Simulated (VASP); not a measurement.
# The band structure of ZnCu₂SnS₄, by element

ZnCu₂SnS₄ (space group I4̄, No. 82), with a = 5.434 Å and c = 10.850 Å. Calculated in VASP with the PBE functional (6 × 6 × 6 k-points). The size of the dots shows how much of each state lies on each element, as shares of the weight projected on atoms.

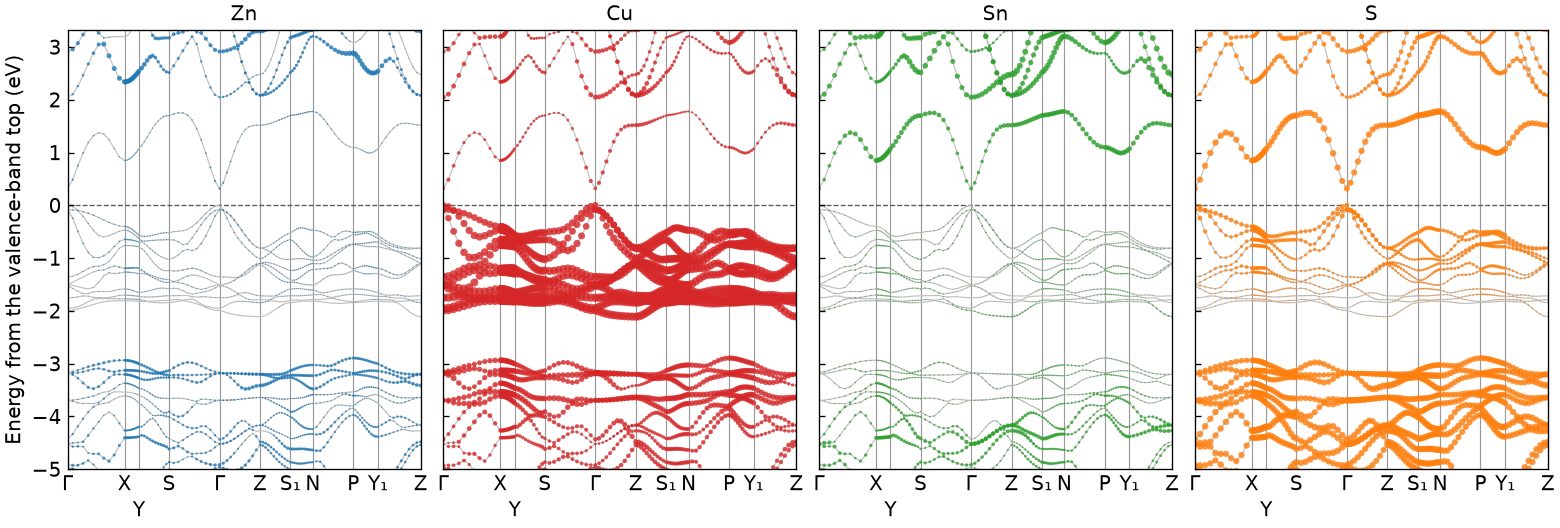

At the valence-band top, at Γ, 62 % of the weight lies on Cu, 34 % on S, 2 % on Zn and 2 % on Sn. At the conduction-band bottom, at Γ, 54 % of the weight lies on S, 21 % on Sn, 18 % on Cu and 7 % on Zn. Both band edges lie at Γ on this path. The gap is 0.32 eV and direct on this path, to within 0.01 eV. The run leaves out spin–orbit coupling, which for Sn splits and shifts bands noticeably.

Cost of the run (VASP, SCF and bands, PBE, ZnCu2SnS4, 8 atoms, k-mesh 6×6×6, cutoff 400 eV): 2.1 min of wall time on 8 MPI ranks of Intel Xeon Platinum 8488C (Sapphire Rapids), shared host.
